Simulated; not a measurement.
The calculation's input:

```
crystal:
  lattice:
    - [0.0, 6.077478, 6.077478]
    - [6.077478, 0.0, 6.077478]
    - [6.077478, 6.077478, 0.0]
  atoms:
    - { symbol: K, position: [0.75, 0.75, 0.75] }
    - { symbol: K, position: [0.25, 0.25, 0.25] }
    - { symbol: Ag, position: [0.5, 0.5, 0.5] }
    - { symbol: Bi, position: [0.0, 0.0, 0.0] }
    - { symbol: I, position: [0.746357, 0.253643, 0.253643] }
    - { symbol: I, position: [0.253643, 0.253643, 0.746357] }
    - { symbol: I, position: [0.253643, 0.746357, 0.746357] }
    - { symbol: I, position: [0.253643, 0.746357, 0.253643] }
    - { symbol: I, position: [0.746357, 0.253643, 0.746357] }
    - { symbol: I, position: [0.746357, 0.746357, 0.253643] }
basis:
  ecutwfc: 420
  fft_grid_basis: typed
kpoints:
  mp_grid: { grid: [4, 4, 4] }
hamiltonian:
  xc: pbe
  pseudopotentials: { kind: paw }
scf:
  occupations: { method: gaussian, width: 0.05 }
output:
  forces: true
  stress: true
  eigenvalues: true
  bader: true
  write_density: true
  volumetric_format: npy
  elf: true
```

Run with:

```sh
dft run input.yaml --threads 2 --pin off --max-ram 4096MiB --backend cpu --events-out ev --progress --plain --runs-dir out
```

The picture shows the conventional cell (a = 12.15 Å, b = 12.15 Å, c = 12.15 Å, α = 90.00°, β = 90.00°, γ = 90.00°).

Space group Fm-3m. The cell comes from a database of computed structures, not from a measurement.

Computed with DFT PBE, scalar-relativistic, plane waves, PAW.

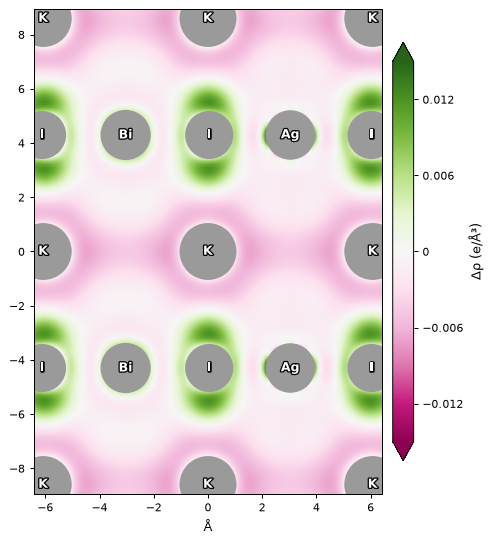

K2AgBiI6. Density of the crystal less the densities of its K sublattice and of the rest (Ag, Bi and I), each computed alone with the atoms in place (the rest with spin, the K sublattice without): a map on the (011) plane of the conventional cell, with grey discs over the atomic cores. Cores are masked to 1.0 Å (K), 0.9 Å (Ag), 0.9 Å (Bi) and 0.9 Å (I).

Core electrons are frozen (PAW), so the fields are smoothed inside the atomic spheres.

Q: Which way does charge flow, and where does it go?

A: Over the whole cell, outside the masked cores, the largest gain, 0.012 e/Å³, lies 1.2 Å from an iodine nucleus, and the largest loss, 0.007 e/Å³, lies 1.6 Å from a potassium nucleus.
- About 0.3 e is rearranged for each K atom.
- By Bader's partition K carries +0.90 e, so it gives electrons to the rest.

Q: How much energy binds the K sublattice to the rest, with both frozen?

A: E(crystal) − E(K sublattice) − E(rest) is −4.1 eV for each K atom (negative: bound). The references are the frozen sublattices, not the elements, so this isn't a formation energy. A moment in a sublattice run without spin would make it less negative.

Run times: 60 s (whole crystal), 100 s (the rest) and 5.9 s (sublattice K), on 2 threads of Arm Neoverse N1 (shared host).
